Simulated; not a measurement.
# ZrRh3: the cost of one run

Computed with an electronic-structure code (DFT PBEsol, scalar-relativistic, plane waves, PAW, unless a step's input says otherwise).

2 further runs of the same task are left out: 2 set aside as unsound or not needed. Runs told in other sessions of the task aren't counted.

### Step 1. The structure to begin with

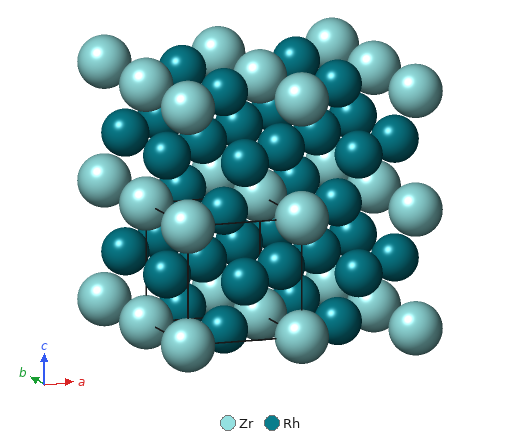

Start, viewed slightly off an axis; zirconium light teal, rhodium blue. 2×2×2 cells are drawn. Atoms on the faces are drawn again on the opposite ones.

As a file:

```
Zr Rh
1.0
     3.90742    0.00000    0.00000
     0.00000    3.90742    0.00000
     0.00000    0.00000    3.90742
Zr Rh
1 3
Direct
  0.00000 0.00000 0.00000
  0.00000 0.50000 0.50000
  0.50000 0.00000 0.50000
  0.50000 0.50000 0.00000
```

This cell was relaxed beforehand with the same method: volume 14.91 Å³/atom, gap on the mesh none (metal).

### Step 2. Relaxing at 8 GPa

What is minimised here is the enthalpy; the energy can go up as the cell is squeezed.

The input, input.yaml:

```yaml
crystal:
  lattice:
    - [3.9074216946, 0.0, 0.0]
    - [0.0, 3.9074216946, 0.0]
    - [0.0, 0.0, 3.9074216946]
  atoms:
    - { symbol: Zr, position: [0.0, 0.0, 0.0] }
    - { symbol: Rh, position: [0.0, 0.5, 0.5] }
    - { symbol: Rh, position: [0.5, 0.0, 0.5] }
    - { symbol: Rh, position: [0.5, 0.5, 0.0] }
basis:
  ecutwfc: 420
kpoints:
  mp_grid: { grid: [12, 12, 12] }
hamiltonian:
  xc: pbesol
scf:
  occupations: { method: fermi_dirac, width: 0.15 }
output:
  forces: true
  stress: true
  eigenvalues: true
relax:
  adjacent_minimum: "off"
  f_tol: 0.001
  max_steps: 60
  cell: { stress_tol: 0.02, p_target: 8.0 }
```

Launch:

```console
$ dft run input.yaml --threads 1 --pin off --max-ram 3072MiB --backend cpu --events-out ev --progress --plain --runs-dir out
```

**Question.** How long does this run take on 1 thread of Arm Neoverse V1, shared host, and how much memory does it need?

About 74 s, with a peak of 0.44 GiB.
